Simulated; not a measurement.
# Atoms in Ta₂O₅

Ta₂O₅, orthorhombic, space group Pmmn (No. 59), a = 3.836 Å, b = 13.003 Å and c = 3.877 Å. The picture shows the structure after relaxing cell and atoms with r²SCAN.

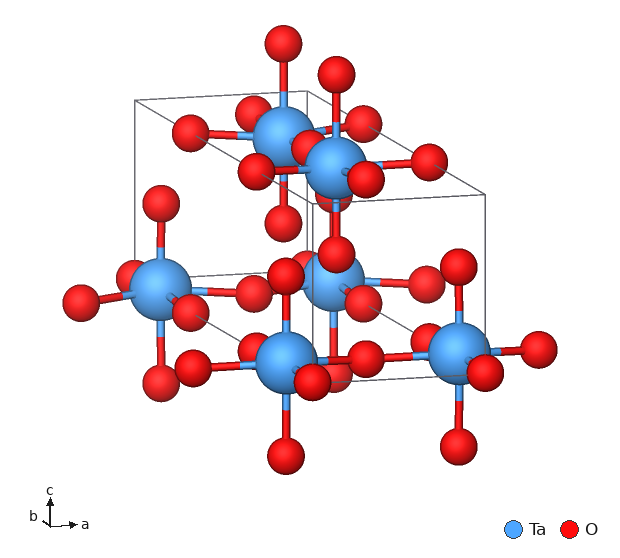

The frame is the conventional cell. Atoms beyond the cell are drawn where they complete the neighbours of those inside.

Around each Ta lie six O, five at 1.86–2.02 Å and one at 2.20 Å. Taken together, the bonds run through the whole crystal in three dimensions.

With 2 formula units in a cell of 193.4 Å³ the density is 7.59 g/cm³. The run says nothing on whether this crystal structure is the stable one.

Cost of the run (cell relaxation, r2SCAN, Ta2O5, 14 atoms, k-mesh 7×2×7, cutoff 500 eV): 4.6 min of wall time on 1 thread of Intel Xeon Platinum 8175M at 2.50GHz (Skylake/Cascade Lake), shared host.
